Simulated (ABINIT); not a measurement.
# Bands of BP along high-symmetry lines

BP in the hexagonal space group P6₃mc; a = 3.188 Å and c = 5.290 Å. The bands below were computed with LDA in ABINIT (a plane-wave cutoff of 925 eV). Dots are the computed points. Zero is the top of the valence band.

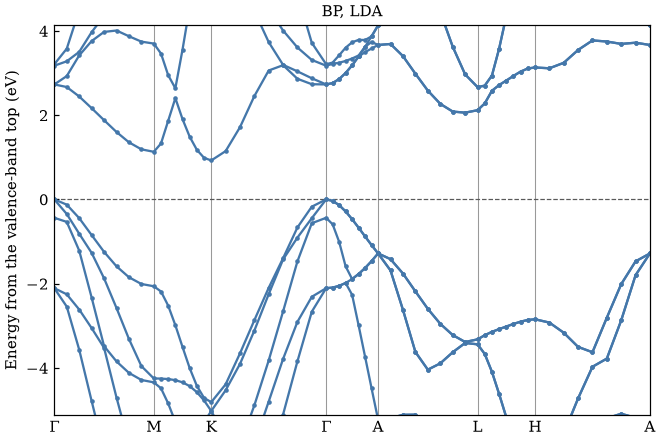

Along this path the valence-band top lies at Γ and the conduction-band bottom at K. That makes an indirect gap of 0.92 eV. Vertical transitions start at 2.73 eV, at Γ. LDA as a rule gives too small a gap, so the measured one is probably larger. This is not the usual form of BP, which has the space group F4̄3m.

Measured cost of this study's runs, whether or not they are used above (ABINIT, LDA, BP, 4 atoms, cutoff 34 Ha), all on 1 thread of Intel Xeon 6975P-C (Granite Rapids), shared host:

| run | k-mesh | wall time |
| --- | --- | --- |
| SCF | 6×6×4 | 13 s |
| bands | – | 30 s |

Each time is that of one step. Some steps read the files of earlier runs, which need not all be listed here.
